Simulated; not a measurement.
**V_Cs in CsHgF3 (Pm-3m), charge −1**

Wanted: the geometry of V_Cs at charge −1 in CsHgF3 (Pm-3m), and the states that it brings. We take a cell of 40 host atoms with 1 Cs taken out.

Main program and level: unnamed code; plane-wave PAW DFT, PBEsol; relaxation and single points of a defect supercell at fixed charge in a uniform background.

## (1) Set-up

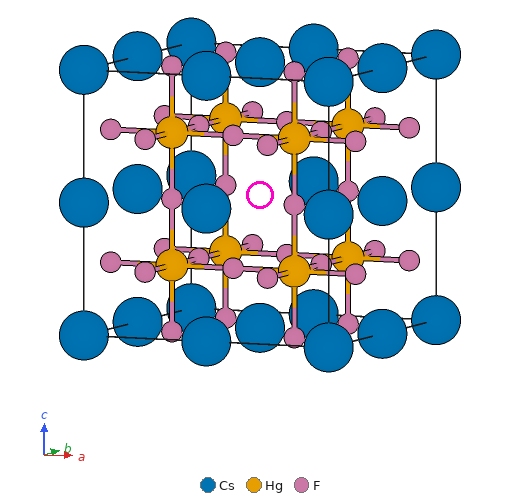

The starting structure, seen slightly off an axis (caesium blue, mercury orange, fluorine pink). A ring marks the centre wherever it is empty. Some periodic images of atoms are drawn too.

The cell holds 39 atoms: 7 Cs, 8 Hg and 24 F. Cell: a = 9.143 Å, b = 9.143 Å, c = 9.143 Å, α = 90.0°, β = 90.0°, γ = 90.0°. It derives from CsHgF3 (space group Pm-3m). Nearest the centre at fractional (0.500, 0.500, 0.500): F39 at 3.23 Å, F28 at 3.23 Å, F35 at 3.23 Å, F29 at 3.23 Å, F19 at 3.23 Å, F20 at 3.23 Å, F15 at 3.23 Å, F9 at 3.23 Å. The cell carries charge −1.

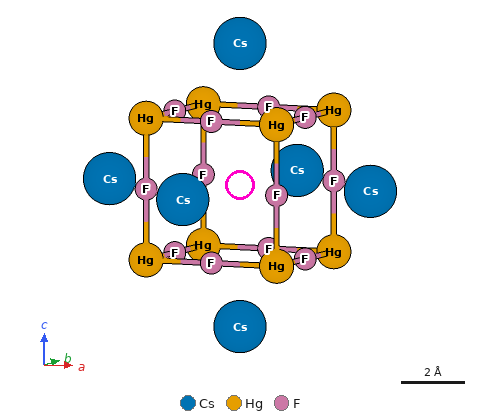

The atoms within 5 Å of the centre. A ring marks the centre wherever it is empty.

Known beforehand: the electronic dielectric constant, 3.33, and the static one, 15.26, computed on the host (DFPT, PBEsol).

The cell's shortest repeat is 9.1 Å.

## (2) Relaxing the atoms, PBEsol

Random displacements of about 0.08 Å break the site symmetry at the start, so that the relaxation can reach a distorted minimum if there is one. Forces are taken at the zone centre alone. The cell holds 1 electron more than the neutral one, with a uniform background that keeps it neutral on the whole.

The input, qm1.relax/input.yaml:

```yaml
crystal:
  lattice:
    - [9.1429157, 0.0, 0.0]
    - [0.0, 9.1429157, 0.0]
    - [0.0, 0.0, 9.1429157]
  atoms:
    - { symbol: Cs, position: [0.0, 0.0, 0.0] }
    - { symbol: Hg, position: [0.25, 0.25, 0.25] }
    - { symbol: F, position: [0.0, 0.25, 0.25] }
    - { symbol: F, position: [0.25, 0.25, 0.0] }
    - { symbol: F, position: [0.25, 0.0, 0.25] }
    - { symbol: Cs, position: [0.0, 0.0, 0.5] }
    - { symbol: Hg, position: [0.25, 0.25, 0.75] }
    - { symbol: F, position: [0.0, 0.25, 0.75] }
    - { symbol: F, position: [0.25, 0.25, 0.5] }
    - { symbol: F, position: [0.25, 0.0, 0.75] }
    - { symbol: Cs, position: [0.0, 0.5, 0.0] }
    - { symbol: Hg, position: [0.25, 0.75, 0.25] }
    - { symbol: F, position: [0.0, 0.75, 0.25] }
    - { symbol: F, position: [0.25, 0.75, 0.0] }
    - { symbol: F, position: [0.25, 0.5, 0.25] }
    - { symbol: Cs, position: [0.0, 0.5, 0.5] }
    - { symbol: Hg, position: [0.25, 0.75, 0.75] }
    - { symbol: F, position: [0.0, 0.75, 0.75] }
    - { symbol: F, position: [0.25, 0.75, 0.5] }
    - { symbol: F, position: [0.25, 0.5, 0.75] }
    - { symbol: Cs, position: [0.5, 0.0, 0.0] }
    - { symbol: Hg, position: [0.75, 0.25, 0.25] }
    - { symbol: F, position: [0.5, 0.25, 0.25] }
    - { symbol: F, position: [0.75, 0.25, 0.0] }
    - { symbol: F, position: [0.75, 0.0, 0.25] }
    - { symbol: Cs, position: [0.5, 0.0, 0.5] }
    - { symbol: Hg, position: [0.75, 0.25, 0.75] }
    - { symbol: F, position: [0.5, 0.25, 0.75] }
    - { symbol: F, position: [0.75, 0.25, 0.5] }
    - { symbol: F, position: [0.75, 0.0, 0.75] }
    - { symbol: Cs, position: [0.5, 0.5, 0.0] }
    - { symbol: Hg, position: [0.75, 0.75, 0.25] }
    - { symbol: F, position: [0.5, 0.75, 0.25] }
    - { symbol: F, position: [0.75, 0.75, 0.0] }
    - { symbol: F, position: [0.75, 0.5, 0.25] }
    - { symbol: Hg, position: [0.75, 0.75, 0.75] }
    - { symbol: F, position: [0.5, 0.75, 0.75] }
    - { symbol: F, position: [0.75, 0.75, 0.5] }
    - { symbol: F, position: [0.75, 0.5, 0.75] }
  host:
    repeats: [2, 2, 2]
    atoms:
      - { symbol: Cs, position: [0.0, 0.0, 0.0] }
      - { symbol: Hg, position: [0.5, 0.5, 0.5] }
      - { symbol: F, position: [0.0, 0.5, 0.5] }
      - { symbol: F, position: [0.5, 0.5, 0.0] }
      - { symbol: F, position: [0.5, 0.0, 0.5] }
total_charge: -1
basis:
  ecutwfc: 420
  xc_grid: 2
hamiltonian:
  xc: pbesol
kpoints:
  mp_grid: { grid: [1, 1, 1] }
scf:
  occupations: { method: fixed }
  max_iter: 60
output:
  forces: true
  charged_corrections:
    epsilon: 3.33
    static_epsilon: 15.26
    defect_position: [0.5, 0.5, 0.5]
relax:
  f_tol: 0.01
  max_steps: 80
  random_displacement: { amplitude: 0.08, seed: 7922 }
checkpoint:
  write: "../qm1.relax.run"
  compress: false
  write_wavefunctions: true
  write_every: 100000
```

Command:

```bash
> dft run input.yaml --threads 4 --pin off --max-ram 6594MiB --backend cpu --events-out ev --progress --plain --runs-dir out
```

Numbers of over 12 decimals in the logs are rounded to 6 here.

Output:

```text
[... repeated set-up lines and file paths are left out, and long positions are rounded to six places ...]
Engine: dft, aarch64-unknown-linux-gnu
Pseudopotentials: kind: paw
Pseudopotential: Cs, paw, valence charge 9, recommended cutoff 420 eV (normal), Cs.paw
Pseudopotential: Hg, paw, valence charge 20, recommended cutoff 420 eV (normal), Hg.paw
Pseudopotential: F, paw, valence charge 7, recommended cutoff 420 eV (normal), F.paw
Functional definition: PBEsol
  exchange = pbesol_x
  correlation = pbesol_c
Crystal: 39 atoms, lattice volume = 764.283 Å³
Basis set: ecut = 420 eV, 14939 PW (Γ), exchange–correlation on 128×128×128 points (8 copies of the dense FFT grid, shifted against one another)
Bands: 236, of which v1, the nominal top of the filled ones, is band 196 counted from 1 (195 counted from 0)
Symmetry: 1 space group operations
k-points: 1
Non-local potential: Cs, projectors of the file, l = 0: 3, l = 1: 2, l = 2: 2, l = 3: 2
Non-local potential: Hg, projectors of the file, l = 0: 3, l = 1: 2, l = 2: 2, l = 3: 1
Non-local potential: F, projectors of the file, l = 0: 2, l = 1: 2, l = 2: 1
PAW form: soft (Blöchl's): semilocal exchange-correlation on the pseudo side does not see the compensation charge
PAW frozen core: Cs, regenerated for the run's functional, and the local potential with it (the file was generated under x = pbe(κ = 0.804, μ = 0.219515), c = pbe(β = 0.066725))
PAW frozen core: Hg, regenerated for the run's functional, and the local potential with it (the file was generated under x = pbe(κ = 0.804, μ = 0.219515), c = pbe(β = 0.066725))
PAW frozen core: F, regenerated for the run's functional, and the local potential with it (the file was generated under x = pbe(κ = 0.804, μ = 0.219515), c = pbe(β = 0.066725))
PAW one-centre angular grid: Cs, 194 points (default); XC on 64 Gauss nodes
PAW one-centre angular grid: Hg, 590 points (default); XC on 64 Gauss nodes
PAW one-centre angular grid: F, 110 points (default); XC on 64 Gauss nodes
Initial density: superposition of atomic densities (neutral atoms scaled as one to the charged cell's electrons: chi_scale 0, normalization atom), corrected by the library's trained network
Initial wavefunctions: pseudopotential atomic-orbital guess
Functional: x = pbesol(κ = 0.804, μ = 0.123457), c = pbesol(β = 0.046)
SCF iter   1: F=—  HF=-167658.251947 eV  |F-HF|=—  |Δ(HF+E_count)|=         —  Δρ=1.95e-2  dr2=2.01e0  ethr=1.77e-3  ⟨swp⟩=4.0  Hψ=705  notcnv=0  defer=36
preconditioner: auto → Resta (q_TF=auto, 2.441 Å⁻¹)  ε∞=4.1  [insulator: Δε(μ)=0.310 eV  Ē_g=13.779 eV  n_scr=178 (ndim 8)  ℏωp=24.3 eV  f_vac=0.111  ε∞_Penn≈4.1]
SCF iter   2: F=—  HF=-167657.704677 eV  |F-HF|=—  |Δ(HF+E_count)|=   5.47e-1  Δρ=5.00e-3  dr2=1.27e-1  ethr=5.12e-4  ⟨swp⟩=2.0  Hψ=430  notcnv=0  defer=36
SCF iter   3: F=—  HF=-167657.679074 eV  |F-HF|=—  |Δ(HF+E_count)|=   2.56e-2  Δρ=1.44e-3  dr2=1.69e-2  ethr=3.24e-5  ⟨swp⟩=2.0  Hψ=369  notcnv=0  defer=38
SCF iter   4: F=—  HF=-167657.680067 eV  |F-HF|=—  |Δ(HF+E_count)|=   9.93e-4  Δρ=7.03e-4  dr2=3.76e-3  ethr=4.30e-6  ⟨swp⟩=2.0  Hψ=350  notcnv=0  defer=38
SCF iter   5: F=—  HF=-167657.681421 eV  |F-HF|=—  |Δ(HF+E_count)|=   1.35e-3  Δρ=4.43e-4  dr2=1.13e-3  ethr=9.60e-7  ⟨swp⟩=2.0  Hψ=369  notcnv=0  defer=38
SCF iter   6: F=—  HF=-167657.683126 eV  |F-HF|=—  |Δ(HF+E_count)|=   1.70e-3  Δρ=8.47e-5  dr2=7.79e-5  ethr=2.88e-7  ⟨swp⟩=2.0  Hψ=398  notcnv=0  defer=36
SCF iter   7: F=—  HF=-167657.683169 eV  |F-HF|=—  |Δ(HF+E_count)|=   4.30e-5  Δρ=5.38e-5  dr2=2.16e-5  ethr=1.99e-8  ⟨swp⟩=2.0  Hψ=352  notcnv=0  defer=35
SCF iter   8: F=—  HF=-167657.683153 eV  |F-HF|=—  |Δ(HF+E_count)|=   1.55e-5  Δρ=3.20e-5  dr2=6.35e-6  ethr=5.50e-9  ⟨swp⟩=2.0  Hψ=367  notcnv=0  defer=36
SCF iter   9: F=-167657.683148 eV  HF=-167657.683149 eV  |F-HF|=7.87e-7  |Δ(HF+E_count)|=   3.85e-6  Δρ=7.28e-6  dr2=5.95e-7  ethr=6.38e-10  ⟨swp⟩=4.0  Hψ=712  notcnv=0
SCF 1 converged in 9 iterations: F = -167657.683148 eV  dr2 = 5.95e-7
  greatest PAW one-centre occupation: 1.000 electrons in one spin orbital (limit 2), on the Hg atom at site 26 (counted from 0), in its partial waves of l = 0
relax step   1: F+E_penalty+E_count = -167657.68314843 eV  Δ(F+E_penalty+E_count) = +0.000e0 eV  max|allowed force component| = 1.312e0 eV/Å  Δτ_max = 0.0000 Å  (9 SCF iters, dr2 threshold 2.50e-6 eV, accepted)
[... the SCF cycles and remarks between the steps are left out from here to the last step ...]
relax step   2: F+E_penalty+E_count = -167658.57327556 eV  Δ(F+E_penalty+E_count) = -8.901e-1 eV  max|allowed force component| = 3.878e-1 eV/Å  Δτ_max = 0.1949 Å  (8 SCF iters, dr2 threshold 1.00e-4 eV, accepted)
relax step   3: F+E_penalty+E_count = -167658.73834429 eV  Δ(F+E_penalty+E_count) = -1.651e-1 eV  max|allowed force component| = 5.537e-1 eV/Å  Δτ_max = 0.2000 Å  (9 SCF iters, dr2 threshold 9.40e-6 eV, accepted)
relax step   4: F+E_penalty+E_count = -167658.84657818 eV  Δ(F+E_penalty+E_count) = -1.082e-1 eV  max|allowed force component| = 9.899e-2 eV/Å  Δτ_max = 0.0890 Å  (7 SCF iters, dr2 threshold 2.68e-5 eV, accepted)
relax step   5: F+E_penalty+E_count = -167658.83966877 eV  Δ(F+E_penalty+E_count) = +6.909e-3 eV  max|allowed force component| = 4.001e-1 eV/Å  Δτ_max = 0.0941 Å  (8 SCF iters, dr2 threshold 6.12e-7 eV, rejected (line search))
relax step   6: F+E_penalty+E_count = -167658.85907987 eV  Δ(F+E_penalty+E_count) = -1.250e-2 eV  max|allowed force component| = 3.802e-2 eV/Å  Δτ_max = 0.0454 Å  (9 SCF iters, accepted)
relax step   7: F+E_penalty+E_count = -167658.85780197 eV  Δ(F+E_penalty+E_count) = +1.278e-3 eV  max|allowed force component| = 3.579e-2 eV/Å  Δτ_max = 0.1000 Å  (9 SCF iters, rejected (line search))
relax step   8: F+E_penalty+E_count = -167658.86133439 eV  Δ(F+E_penalty+E_count) = -2.255e-3 eV  max|allowed force component| = 1.290e-2 eV/Å  Δτ_max = 0.0441 Å  (8 SCF iters, accepted)
relax step   9: F+E_penalty+E_count = -167658.86168750 eV  Δ(F+E_penalty+E_count) = -3.531e-4 eV  max|allowed force component| = 1.338e-2 eV/Å  Δτ_max = 0.0128 Å  (7 SCF iters, accepted)
relax step  10: F+E_penalty+E_count = -167658.86196905 eV  Δ(F+E_penalty+E_count) = -2.816e-4 eV  max|allowed force component| = 8.536e-3 eV/Å  Δτ_max = 0.0097 Å  (7 SCF iters, accepted)
relax step  11: F+E_penalty+E_count = -167658.86216227 eV  Δ(F+E_penalty+E_count) = -1.932e-4 eV  max|allowed force component| = 6.157e-3 eV/Å  Δτ_max = 0.0126 Å  (7 SCF iters, accepted)
[...]
SCF iter   4: F=—  HF=-167658.861161 eV  |F-HF|=—  |Δ(HF+E_count)|=   1.18e-4  Δρ=5.12e-5  dr2=7.86e-6  ethr=4.08e-8  ⟨swp⟩=2.0  Hψ=367  notcnv=0  defer=33
SCF iter   5: F=—  HF=-167658.862411 eV  |F-HF|=—  |Δ(HF+E_count)|=   1.25e-3  Δρ=1.52e-5  dr2=1.57e-6  ethr=2.01e-9  ⟨swp⟩=2.0  Hψ=391  notcnv=0  defer=33
SCF iter   6: F=—  HF=-167658.862412 eV  |F-HF|=—  |Δ(HF+E_count)|=   8.80e-8  Δρ=1.11e-5  dr2=7.04e-7  ethr=4.01e-10  ⟨swp⟩=2.0  Hψ=367  notcnv=0  defer=33
SCF iter   7: F=-167658.862411 eV  HF=-167658.862411 eV  |F-HF|=2.09e-8  |Δ(HF+E_count)|=   8.19e-8  Δρ=3.41e-6  dr2=6.03e-8  ethr=2.55e-11  ⟨swp⟩=2.0  Hψ=794  notcnv=0
SCF 13 converged in 7 iterations: F = -167658.862411 eV  dr2 = 6.03e-8
relax step  13: F+E_penalty+E_count = -167658.86241148 eV  Δ(F+E_penalty+E_count) = -1.559e-4 eV  max|allowed force component| = 7.506e-3 eV/Å  Δτ_max = 0.0072 Å  (7 SCF iters, accepted)
NSCF: frozen V_eff on 1 k-points
the band table was solved once a step of the walk had ended and its energy, with any forces and stress, was formed, with the checks that follow a solve (963 applications of the Hamiltonian). They found nothing against the state; [...]
SCF converged after 7 iterations
Free energy (F): -167658.862411 eV
Harris-Foulkes:  -167658.862411 eV  (|F-HF|=2.09e-8)
Internal energy: -167658.862411 eV  (E = F + TS)
E sigma→0 (E₀):  -167658.862411 eV
Fermi energy:    5.039107 eV
--- Per-component energies (eV) ---
  E_band       = -5075.183232
  E_kinetic    = 10756.269678
  E_local      = -47740.466475  (includes V_loc(G=0)·N_el)
  E_nonlocal   = 2633.413936
  E_hartree    = 19971.534064
  E_xc         = -4840.602687
  E_vxc        = -5400.812761  (∫ρ·V_xc dr)
  E_paw        = -117935.011757  (= ΣΔE_a)
  E_vpaw       = -5266.713265  (= ΣTr[D̂ρ^β])
  E_aug_tail   = 0.055477  (compensation charges beyond the density's cutoff)
  E_ewald      = -30508.711601
  E_core_change = 4.656954  (= ΣΔE_core)
  E_smearing   = -0.000000  (= −TS)
  E_closure    = 0.000000  (closes the sum)
  E_deformation_potential = -13.181267  (in the stress; not in F)
  Σ components = -167658.862411   (vs F -167658.862411, Δ=0.00e0)
--- Forces (eV/Å), atoms counted from 1 ---
  atom   1  Cs    -0.00149731     0.00139633    -0.00190920
  atom   2  Hg     0.00159032     0.00305757     0.00214065
  atom   3  F      0.00036902    -0.00046386     0.00153235
  atom   4  F     -0.00269239    -0.00112896     0.00238983
  atom   5  F     -0.00114121     0.00143445    -0.00071619
  atom   6  Cs    -0.00178794     0.00012180     0.00219903
  atom   7  Hg     0.00047917     0.00270272    -0.00278054
  atom   8  F      0.00366465     0.00087716    -0.00018707
  atom   9  F     -0.00071065     0.00018385    -0.00249139
  atom  10  F     -0.00192856    -0.00501301     0.00063734
  atom  11  Cs    -0.00086842     0.00043808    -0.00076307
  atom  12  Hg     0.00451804    -0.00505397     0.00218629
  atom  13  F      0.00106102    -0.00046718     0.00119950
  atom  14  F     -0.00059138    -0.00057374     0.00054953
  atom  15  F     -0.00049000     0.00094855    -0.00038514
  atom  16  Cs     0.00110238    -0.00102097     0.00025584
  atom  17  Hg    -0.00470422     0.00082609     0.00135671
  atom  18  F      0.00519248    -0.00162794    -0.00039942
  atom  19  F      0.00012146     0.00045581    -0.00307484
  atom  20  F      0.00087119     0.00055559     0.00008905
  atom  21  Cs     0.00166396    -0.00030152    -0.00032154
  atom  22  Hg    -0.00372071     0.00165618     0.00406672
  atom  23  F      0.00229512     0.00225849    -0.00145110
  atom  24  F      0.00164654    -0.00004071    -0.00454591
  atom  25  F      0.00154518     0.00388176    -0.00038975
  atom  26  Cs     0.00159877     0.00008372     0.00199390
  atom  27  Hg    -0.00475253    -0.00382296     0.00040071
  atom  28  F      0.00236708    -0.00136033     0.00100773
  atom  29  F     -0.00106906     0.00033954     0.00046661
  atom  30  F      0.00153949     0.00750750    -0.00032881
  atom  31  Cs     0.00015550    -0.00067832     0.00068883
  atom  32  Hg    -0.00500931     0.00039409    -0.00280644
  atom  33  F      0.00048076    -0.00062472     0.00087232
  atom  34  F      0.00133375    -0.00040633    -0.00258599
  atom  35  F      0.00007853    -0.00446975    -0.00113698
  atom  36  Hg    -0.00135036    -0.00009016    -0.00012645
  atom  37  F     -0.00084902     0.00169134    -0.00192307
  atom  38  F     -0.00088810     0.00080826     0.00399578
  atom  39  F      0.00035184    -0.00439711     0.00024897
  max |Σ_I F_I| component: 7.73e-5 eV/Å
--- Charged-cell corrections in eV (Makov–Payne, q = -1.000 e, ε = 15.260) ---
  F (periodic)     = -167658.862411  (uncorrected; the corrections below are reported, never added to it)
  E_corr1          = +0.146416  (monopole, q²α_M/2εL)
  F Makov-Payne    = -167658.715996  (F + E_corr1; no measured alignment; for a localised charge, not one spread in a band: unchecked)
  no potential alignment in this run, which stands beside a crystal: run the host's input off dft write-host-input, and read the two finished runs by dft place-levels (neither reads a slab, a wire or a sheet, whose cell leaves a vacuum)
--- Band table (eV) ---
  k-point 0: bands = ["-107.9031", "-107.6166", "-107.5778", "-107.5145", [... 228 left out ...] "13.9591", "13.9660", "14.1930", "14.2051"]
--- Relaxed structure (13 steps of the walk, 11 accepted, 0 SCFs on fresh bases) ---
  F+E_penalty+E_count = -167658.86241148 eV   max|allowed force component| = 7.506e-3 eV/Å
  atoms:
    - { symbol: Cs, position: [0.000845, -0.004324, 0.005425] }
    - { symbol: Hg, position: [0.252350, 0.250739, 0.251836] }
    - { symbol: F, position: [0.013536, 0.248841, 0.247983] }
    - { symbol: F, position: [0.253038, 0.248663, -0.010042] }
    - { symbol: F, position: [0.249162, -0.003002, 0.249618] }
    - { symbol: Cs, position: [0.000592, -0.002760, 0.496267] }
    - { symbol: Hg, position: [0.250834, 0.251767, 0.748004] }
    - { symbol: F, position: [-0.024657, 0.246882, 0.751449] }
    - { symbol: F, position: [0.234597, 0.237827, 0.508980] }
    - { symbol: F, position: [0.254009, 0.008916, 0.750891] }
    - { symbol: Cs, position: [0.000457, 0.502004, 0.003591] }
    - { symbol: Hg, position: [0.251954, 0.746948, 0.252986] }
    - { symbol: F, position: [-0.006736, 0.749847, 0.249309] }
    - { symbol: F, position: [0.250198, 0.750201, 0.008197] }
    - { symbol: F, position: [0.237728, 0.500698, 0.237133] }
    - { symbol: Cs, position: [0.000784, 0.502360, 0.496123] }
    - { symbol: Hg, position: [0.252557, 0.747840, 0.749217] }
    - { symbol: F, position: [0.017954, 0.752612, 0.750898] }
    - { symbol: F, position: [0.238009, 0.762135, 0.494388] }
    - { symbol: F, position: [0.233074, 0.491468, 0.762346] }
    - { symbol: Cs, position: [0.499439, -0.002533, 0.002695] }
    - { symbol: Hg, position: [0.748695, 0.250810, 0.252940] }
    - { symbol: F, position: [0.488650, 0.236477, 0.241576] }
    - { symbol: F, position: [0.747409, 0.248852, 0.014460] }
    - { symbol: F, position: [0.750842, -0.001022, 0.249554] }
    - { symbol: Cs, position: [0.499421, -0.004884, 0.495862] }
    - { symbol: Hg, position: [0.747220, 0.250487, 0.749351] }
    - { symbol: F, position: [0.520321, 0.243140, 0.758139] }
    - { symbol: F, position: [0.762956, 0.237157, 0.488713] }
    - { symbol: F, position: [0.746084, -0.012867, 0.750626] }
    - { symbol: Cs, position: [0.499561, 0.502352, 0.006444] }
    - { symbol: Hg, position: [0.748101, 0.747027, 0.252529] }
    - { symbol: F, position: [0.506186, 0.761658, 0.238726] }
    - { symbol: F, position: [0.749935, 0.750690, -0.003848] }
    - { symbol: F, position: [0.763693, 0.499057, 0.238000] }
    - { symbol: Hg, position: [0.748928, 0.746768, 0.748615] }
    - { symbol: F, position: [0.485166, 0.756074, 0.761666] }
    - { symbol: F, position: [0.764874, 0.761099, 0.504382] }
    - { symbol: F, position: [0.764721, 0.509422, 0.763110] }
```

The job ended after 46 s (4 threads of Arm Neoverse V2, shared host; peak memory 0.91 GiB; 2.8 min of CPU time).

[end of part 1 of 2]

[Logs are printed without paths, hosts, clocks, repeated set-up lines and the standing remarks that a program may print on its own settings, such as how far it seeks lower states.]

[Hosts, paths, dates, database ids (printed as entryN), source tags and the programs' standing remarks are cut or masked in the printed files.]

[A defect's name tells the site on which it was built; relaxed atoms can leave that site.]

[For some hosts the program warned that the k-mesh of the response run may be too coarse for force constants and the static dielectric constant; such warnings are not shown here.]
